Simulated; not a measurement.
## Geometry relaxation of SnO2 (part 1 of 3)

- system: SnO2 (12 atoms in the cell)
- method: DFT PBE, scalar-relativistic, plane waves, PAW, no spin polarisation

The structure was made by swapping elements on the sites of another compound; it need not be a known phase. It belongs to a series of runs on one base structure; here: Si -> Sn on all its sites, cell and atoms relaxed.

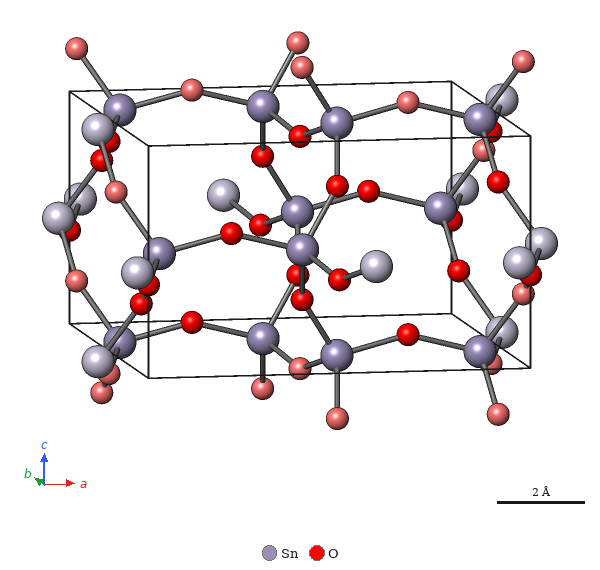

Figure 1. The input geometry (ball-and-stick view of the cell 2 times as large as that of the calculation, set on its symmetry axes, seen slightly off an axis; neighbours outside the cell are drawn fainter). An atom can appear more than once, as a periodic image. Near neighbours in the periodic cell (some may lie outside the picture): Sn has 4 O at 1.74 Å; O has 2 Sn at 1.74 Å.

### The input
```yaml
crystal:
  lattice:
    - [8.9788795897, 0.0, 0.0]
    - [0.0, 4.7563702497, 2.7033696209]
    - [0.0, -4.7563702497, 2.7033696209]
  atoms:
    - { symbol: Sn, position: [0.9373744102, 0.6694207088, 0.3396284916] }
    - { symbol: Sn, position: [0.4373744102, 0.3396284916, 0.6694207088] }
    - { symbol: Sn, position: [0.5626255898, 0.6694207088, 0.3396284916] }
    - { symbol: Sn, position: [0.0626255898, 0.3396284916, 0.6694207088] }
    - { symbol: O, position: [0.0, 0.5975348086, 0.5975348086] }
    - { symbol: O, position: [0.5394822738, 0.0300364254, 0.4654358056] }
    - { symbol: O, position: [0.25, 0.266370646, 0.5835218639] }
    - { symbol: O, position: [0.4605177262, 0.4654358056, 0.0300364254] }
    - { symbol: O, position: [0.75, 0.5835218639, 0.266370646] }
    - { symbol: O, position: [0.0394822738, 0.4654358056, 0.0300364254] }
    - { symbol: O, position: [0.5, 0.5975348086, 0.5975348086] }
    - { symbol: O, position: [0.9605177262, 0.0300364254, 0.4654358056] }
basis:
  ecutwfc: 420
kpoints:
  mp_grid: { grid: [2, 4, 4] }
hamiltonian:
  xc: pbe
scf:
  occupations: { method: gaussian, width: 0.1 }
output:
  forces: true
  stress: true
  eigenvalues: true
relax:
  adjacent_minimum: "off"
  f_tol: 0.05
  max_steps: 60
  cell: { stress_tol: 0.5 }
```

Launch command:
```bash
dft run input.yaml --threads 2 --pin off --max-ram 5120MiB --backend cpu --events-out ev --progress --plain --runs-dir out
```

### What the program printed
```
Engine: dft, aarch64-unknown-linux-gnu
Pseudopotentials: kind: paw
Pseudopotential: Sn, paw, valence charge 14, recommended cutoff 420 eV (normal), Sn.paw
Pseudopotential: O, paw, valence charge 6, recommended cutoff 420 eV (normal), O.paw
Functional definition: PBE
  parameter kappa = 0.804
  parameter beta = 0.06672455060314922
  exchange = pbe_x(kappa = kappa, mu = beta*pi^2/3)
  correlation = pbe_c(beta = beta)
Crystal: 12 atoms, lattice volume = 230.905 Å³
Basis set: ecut = 420 eV, 4509 PW (Γ), exchange–correlation on 128×80×80 points (8 copies of the dense FFT grid, shifted against one another)
Bands: 64, of which v1, the nominal top of the filled ones, is band 52 counted from 1 (51 counted from 0)
Symmetry: 4 space group operations
Space group: Ama2 (ITA 40), of the structure as read, at distance tolerance 6.1e-5 Å
k-points: 14 of 32 (time reversal used)
Non-local potential: Sn, projectors of the file, l = 0: 2, l = 1: 2, l = 2: 2, l = 3: 2
Non-local potential: O, projectors of the file, l = 0: 2, l = 1: 2, l = 2: 1
PAW form: soft (Blöchl's): semilocal exchange-correlation on the pseudo side does not see the compensation charge
PAW one-centre angular grid: Sn, 590 points (default); XC on 64 Gauss nodes
PAW one-centre angular grid: O, 110 points (default); XC on 64 Gauss nodes
Initial density: superposition of atomic densities (neutral atoms: chi_scale 0, normalization atom), corrected by the library's trained network
Initial wavefunctions: pseudopotential atomic-orbital guess
Functional: x = pbe(κ = 0.804, μ = 0.2195149727645171), c = pbe(β = 0.06672455060314922)
SCF iter   1: F=—  HF=-28619.491230 eV  |F-HF|=—  |Δ(HF+E_count)|=         —  Δρ=2.43e-3  dr2=6.96e-3  ethr=1.77e-3  ⟨swp⟩=7.1  Hψ=4317  notcnv=0  defer=24
preconditioner: auto → Resta (q_TF=auto, 2.389 Å⁻¹)  ε∞=2.6  [insulator: Δε(μ)=3.890 eV  Ē_g=19.623 eV  σ=0.100 eV  W_gap=1.00  n_scr=42 (ndim 8)  ℏωp=24.9 eV  f_vac=0.362  D(μ)=0.00/eV (n_scr^D=0)  ε∞_Penn≈2.6]
SCF iter   2: F=—  HF=-28619.501058 eV  |F-HF|=—  |Δ(HF+E_count)|=   9.83e-3  Δρ=1.11e-3  dr2=1.43e-3  ethr=6.70e-6  ⟨swp⟩=2.3  Hψ=1476  notcnv=0  defer=33
SCF iter   3: F=—  HF=-28619.503705 eV  |F-HF|=—  |Δ(HF+E_count)|=   2.65e-3  Δρ=5.75e-4  dr2=4.47e-4  ethr=1.38e-6  ⟨swp⟩=2.0  Hψ=1145  notcnv=0  defer=33
SCF iter   4: F=—  HF=-28619.505031 eV  |F-HF|=—  |Δ(HF+E_count)|=   1.33e-3  Δρ=1.69e-4  dr2=6.46e-5  ethr=4.30e-7  ⟨swp⟩=2.0  Hψ=1074  notcnv=0  defer=33
SCF iter   5: F=—  HF=-28619.505317 eV  |F-HF|=—  |Δ(HF+E_count)|=   2.86e-4  Δρ=3.17e-5  dr2=3.19e-6  ethr=6.21e-8  ⟨swp⟩=2.0  Hψ=1130  notcnv=0  defer=33
SCF iter   6: F=—  HF=-28619.505317 eV  |F-HF|=—  |Δ(HF+E_count)|=   2.30e-7  Δρ=2.15e-5  dr2=8.24e-7  ethr=3.07e-9  ⟨swp⟩=2.0  Hψ=1428  notcnv=0  defer=33
SCF iter   7: F=-28619.505317 eV  HF=-28619.505317 eV  |F-HF|=6.52e-9  |Δ(HF+E_count)|=   1.90e-7  Δρ=6.19e-6  dr2=6.67e-8  ethr=9.62e-11  ⟨swp⟩=12.8  Hψ=5388  notcnv=0
SCF 1 converged in 7 iterations: F = -28619.505317 eV  dr2 = 6.67e-8
  greatest PAW one-centre occupation: 0.996 electrons in one spin orbital (limit 2), on the Sn atom at site 3 (counted from 0), in its partial waves of l = 2
relax step   1: F+E_penalty+E_count = -28619.50531659 eV  Δ(F+E_penalty+E_count) = +0.000e0 eV  max|allowed force component| = 4.763e0 eV/Å  Δτ_max = 0.0000 Å  P = +56.922 GPa  Ω = 230.905 Å³  (7 SCF iters, dr2 threshold 1.00e-7 eV, accepted)
Crystal: 12 atoms, lattice volume = 265.723 Å³
Basis set: ecut = 420 eV, 5243 PW (Γ), exchange–correlation on 128×80×80 points (8 copies of the dense FFT grid, shifted against one another)
Initial density: handed on by an earlier stage of this run
Initial wavefunctions: those handed on with the density
iter 1 solved again at ethr=2.88e-3 eV; its pass at ethr=3.10e-3 eV (dr2=2.99e0 eV) is discarded
SCF iter   1: F=—  HF=-28629.731239 eV  |F-HF|=—  |Δ(HF+E_count)|=         —  Δρ=3.52e-2  dr2=3.04e0  ethr=2.88e-3  ⟨swp⟩=2.4  Hψ=5039  notcnv=0
preconditioner: auto → Resta (q_TF=auto, 2.333 Å⁻¹)  ε∞=2.6  [insulator: Δε(μ)=2.891 eV  Ē_g=18.291 eV  σ=0.100 eV  W_gap=1.00  n_scr=54 (ndim 8)  ℏωp=23.2 eV  f_vac=0.414  D(μ)=0.00/eV (n_scr^D=0)  ε∞_Penn≈2.6  vacuum switching on, ρ_ref=2.4e-2 e/Å³]
SCF iter   2: F=—  HF=-28628.856322 eV  |F-HF|=—  |Δ(HF+E_count)|=   8.75e-1  Δρ=9.88e-3  dr2=2.22e-1  ethr=2.88e-3  ⟨swp⟩=3.9  Hψ=1518  notcnv=0  defer=5
SCF iter   3: F=—  HF=-28628.798156 eV  |F-HF|=—  |Δ(HF+E_count)|=   5.82e-2  Δρ=3.88e-3  dr2=5.66e-2  ethr=2.13e-4  ⟨swp⟩=2.1  Hψ=1415  notcnv=0  defer=28
SCF iter   4: F=—  HF=-28628.787021 eV  |F-HF|=—  |Δ(HF+E_count)|=   1.11e-2  Δρ=1.76e-3  dr2=1.20e-2  ethr=5.44e-5  ⟨swp⟩=1.9  Hψ=1277  notcnv=0  defer=28
SCF iter   5: F=—  HF=-28628.783895 eV  |F-HF|=—  |Δ(HF+E_count)|=   3.13e-3  Δρ=3.97e-4  dr2=6.21e-4  ethr=1.16e-5  ⟨swp⟩=2.2  Hψ=1415  notcnv=0  defer=28
SCF iter   6: F=—  HF=-28628.783847 eV  |F-HF|=—  |Δ(HF+E_count)|=   4.77e-5  Δρ=1.86e-4  dr2=8.04e-5  ethr=5.97e-7  ⟨swp⟩=2.3  Hψ=1514  notcnv=0  defer=28
SCF iter   7: F=—  HF=-28628.783835 eV  |F-HF|=—  |Δ(HF+E_count)|=   1.18e-5  Δρ=3.41e-5  dr2=1.80e-6  ethr=7.73e-8  ⟨swp⟩=2.0  Hψ=1185  notcnv=0  defer=28
SCF iter   8: F=-28628.783835 eV  HF=-28628.783835 eV  |F-HF|=1.21e-8  |Δ(HF+E_count)|=   2.20e-7  Δρ=5.36e-6  dr2=5.07e-8  ethr=1.15e-9  ⟨swp⟩=13.9  Hψ=5029  notcnv=0
SCF 2 converged in 8 iterations: F = -28628.783835 eV  dr2 = 5.07e-8
  greatest PAW one-centre occupation: 0.994 electrons in one spin orbital (limit 2), on the Sn atom at site 3 (counted from 0), in its partial waves of l = 2
relax step   2: F+E_penalty+E_count = -28628.78383520 eV  Δ(F+E_penalty+E_count) = -9.279e0 eV  max|allowed force component| = 2.132e0 eV/Å  Δτ_max = 0.0659 Å  P = +19.354 GPa  Ω = 265.723 Å³  energy of the carried Pulay correction = -1.458e-1 eV  (8 SCF iters, dr2 threshold 1.20e-6 eV, accepted)
Crystal: 12 atoms, lattice volume = 276.904 Å³
Basis set: ecut = 420 eV, 5425 PW (Γ), exchange–correlation on 128×80×80 points (8 copies of the dense FFT grid, shifted against one another)
iter 1 solved again at ethr=1.53e-3 eV; its pass at ethr=3.10e-3 eV (dr2=1.59e0 eV) is discarded
SCF iter   1: F=—  HF=-28631.872830 eV  |F-HF|=—  |Δ(HF+E_count)|=         —  Δρ=3.07e-2  dr2=1.61e0  ethr=1.53e-3  ⟨swp⟩=2.9  Hψ=4616  notcnv=0
preconditioner: auto → Resta (q_TF=auto, 2.317 Å⁻¹)  ε∞=2.6  [insulator: Δε(μ)=2.352 eV  Ē_g=17.865 eV  σ=0.100 eV  W_gap=1.00  n_scr=54 (ndim 8)  ℏωp=22.8 eV  f_vac=0.376  D(μ)=0.00/eV (n_scr^D=0)  ε∞_Penn≈2.6]
SCF iter   2: F=—  HF=-28631.460391 eV  |F-HF|=—  |Δ(HF+E_count)|=   4.12e-1  Δρ=1.06e-2  dr2=2.18e-1  ethr=1.53e-3  ⟨swp⟩=3.1  Hψ=1483  notcnv=0
SCF iter   3: F=—  HF=-28631.421122 eV  |F-HF|=—  |Δ(HF+E_count)|=   3.93e-2  Δρ=5.31e-3  dr2=5.08e-2  ethr=2.10e-4  ⟨swp⟩=2.1  Hψ=1354  notcnv=0  defer=23
SCF iter   4: F=—  HF=-28631.413063 eV  |F-HF|=—  |Δ(HF+E_count)|=   8.06e-3  Δρ=1.95e-3  dr2=8.63e-3  ethr=4.88e-5  ⟨swp⟩=2.3  Hψ=1323  notcnv=0  defer=23
SCF iter   5: F=—  HF=-28631.411215 eV  |F-HF|=—  |Δ(HF+E_count)|=   1.85e-3  Δρ=5.97e-4  dr2=1.07e-3  ethr=8.30e-6  ⟨swp⟩=2.0  Hψ=1119  notcnv=0  defer=23
SCF iter   6: F=—  HF=-28631.411280 eV  |F-HF|=—  |Δ(HF+E_count)|=   6.48e-5  Δρ=1.67e-4  dr2=1.05e-4  ethr=1.03e-6  ⟨swp⟩=2.0  Hψ=1135  notcnv=0  defer=23
SCF iter   7: F=—  HF=-28631.411264 eV  |F-HF|=—  |Δ(HF+E_count)|=   1.58e-5  Δρ=3.99e-5  dr2=7.10e-6  ethr=1.01e-7  ⟨swp⟩=2.0  Hψ=1077  notcnv=0  defer=23
SCF iter   8: F=-28631.411262 eV  HF=-28631.411263 eV  |F-HF|=8.58e-7  |Δ(HF+E_count)|=   1.51e-6  Δρ=2.00e-5  dr2=1.13e-6  ethr=1.15e-9  ⟨swp⟩=13.4  Hψ=4814  notcnv=0
SCF 3 converged in 8 iterations: F = -28631.411262 eV  dr2 = 1.13e-6
  greatest PAW one-centre occupation: 0.994 electrons in one spin orbital (limit 2), on the Sn atom at site 1 (counted from 0), in its partial waves of l = 2
relax step   3: F+E_penalty+E_count = -28631.41126212 eV  Δ(F+E_penalty+E_count) = -2.627e0 eV  max|allowed force component| = 6.231e-1 eV/Å  Δτ_max = 0.1829 Å  P = +3.415 GPa  Ω = 276.904 Å³  energy of the carried Pulay correction = -1.884e-1 eV  (8 SCF iters, dr2 threshold 1.20e-6 eV, accepted)
Crystal: 12 atoms, lattice volume = 264.959 Å³
Basis set: ecut = 420 eV, 5231 PW (Γ), exchange–correlation on 128×80×80 points (8 copies of the dense FFT grid, shifted against one another)
iter 1 solved again at ethr=5.42e-4 eV; its pass at ethr=3.10e-3 eV (dr2=5.64e-1 eV) is discarded
SCF iter   1: F=—  HF=-28631.848416 eV  |F-HF|=—  |Δ(HF+E_count)|=         —  Δρ=2.36e-2  dr2=5.67e-1  ethr=5.42e-4  ⟨swp⟩=2.9  Hψ=4246  notcnv=0
preconditioner: auto → Resta (q_TF=auto, 2.335 Å⁻¹)  ε∞=2.7  [insulator: Δε(μ)=2.173 eV  Ē_g=17.738 eV  σ=0.100 eV  W_gap=1.00  n_scr=54 (ndim 8)  ℏωp=23.3 eV  f_vac=0.321  D(μ)=0.00/eV (n_scr^D=0)  ε∞_Penn≈2.7]
SCF iter   2: F=—  HF=-28631.744027 eV  |F-HF|=—  |Δ(HF+E_count)|=   1.04e-1  Δρ=9.65e-3  dr2=1.20e-1  ethr=5.42e-4  ⟨swp⟩=2.0  Hψ=1393  notcnv=0
SCF iter   3: F=—  HF=-28631.734346 eV  |F-HF|=—  |Δ(HF+E_count)|=   9.68e-3  Δρ=5.02e-3  dr2=2.62e-2  ethr=1.15e-4  ⟨swp⟩=2.1  Hψ=1123  notcnv=0
SCF iter   4: F=—  HF=-28631.734699 eV  |F-HF|=—  |Δ(HF+E_count)|=   3.53e-4  Δρ=1.33e-3  dr2=4.31e-3  ethr=2.52e-5  ⟨swp⟩=2.0  Hψ=1221  notcnv=0
SCF iter   5: F=—  HF=-28631.734162 eV  |F-HF|=—  |Δ(HF+E_count)|=   5.37e-4  Δρ=4.66e-4  dr2=4.74e-4  ethr=4.14e-6  ⟨swp⟩=2.0  Hψ=1209  notcnv=0
SCF iter   6: F=—  HF=-28631.734580 eV  |F-HF|=—  |Δ(HF+E_count)|=   4.18e-4  Δρ=1.40e-4  dr2=4.66e-5  ethr=4.56e-7  ⟨swp⟩=2.1  Hψ=1106  notcnv=0
SCF iter   7: F=—  HF=-28631.734630 eV  |F-HF|=—  |Δ(HF+E_count)|=   5.06e-5  Δρ=6.50e-5  dr2=1.06e-5  ethr=4.48e-8  ⟨swp⟩=3.0  Hψ=1579  notcnv=0
SCF iter   8: F=—  HF=-28631.734632 eV  |F-HF|=—  |Δ(HF+E_count)|=   1.71e-6  Δρ=2.97e-5  dr2=2.29e-6  ethr=1.02e-8  ⟨swp⟩=2.0  Hψ=1228  notcnv=0
SCF iter   9: F=-28631.734633 eV  HF=-28631.734633 eV  |F-HF|=1.00e-7  |Δ(HF+E_count)|=   6.04e-7  Δρ=7.46e-6  dr2=1.62e-7  ethr=1.15e-9  ⟨swp⟩=9.8  Hψ=3984  notcnv=0
SCF 4 converged in 9 iterations: F = -28631.734633 eV  dr2 = 1.62e-7
  greatest PAW one-centre occupation: 0.994 electrons in one spin orbital (limit 2), on the Sn atom at site 2 (counted from 0), in its partial waves of l = 2
relax step   4: F+E_penalty+E_count = -28631.73463286 eV  Δ(F+E_penalty+E_count) = -3.234e-1 eV  max|allowed force component| = 1.057e-1 eV/Å  Δτ_max = 0.2000 Å  P = +0.171 GPa  Ω = 264.959 Å³  energy of the carried Pulay correction = -1.428e-1 eV  (9 SCF iters, dr2 threshold 1.20e-6 eV, accepted)
Crystal: 12 atoms, lattice volume = 266.375 Å³
Basis set: ecut = 420 eV, 5239 PW (Γ), exchange–correlation on 128×80×80 points (8 copies of the dense FFT grid, shifted against one another)
iter 1 solved again at ethr=6.81e-6 eV; its pass at ethr=3.10e-3 eV (dr2=7.08e-3 eV) is discarded
```

The PBE cell relaxation behind this (12 atoms in its input) needed 1.7 min (wall time) on 2 threads of Arm Neoverse V1, with a peak memory of 0.6 GiB. The host was shared, and the program was a development build.
